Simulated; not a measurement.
# How the atoms sit in CrSiTe₃

CrSiTe₃ in the trigonal space group R3̄, a = 6.743 Å and c = 20.443 Å. Cell and atoms were relaxed with PBEsol.

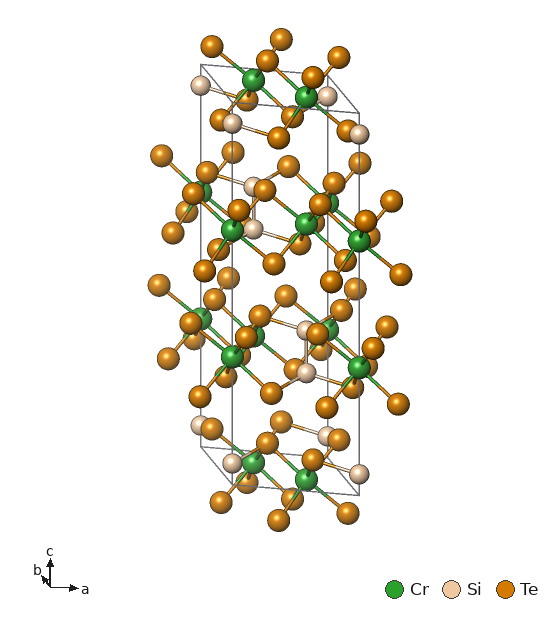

The frame is the conventional cell. Atoms beyond the cell are drawn where they complete the neighbours of those inside.

**By how many Te atoms is Cr surrounded, and in which shape?** Six Te, at the corners of a distorted octahedron, 2.73 Å away.

**And seen from Si: to which atoms is it bound?** To one Si and three Te.

**And seen from Te: to which atoms is it bound?** To two Cr and one Si.

Cost of the run (cell relaxation, PBEsol, spin-polarised, CrSiTe3, 10 atoms, k-mesh 6×6×6, cutoff 420 eV): 4.5 s of wall time on 1 × NVIDIA GB200 with 16 threads of Arm Neoverse V2, shared host.
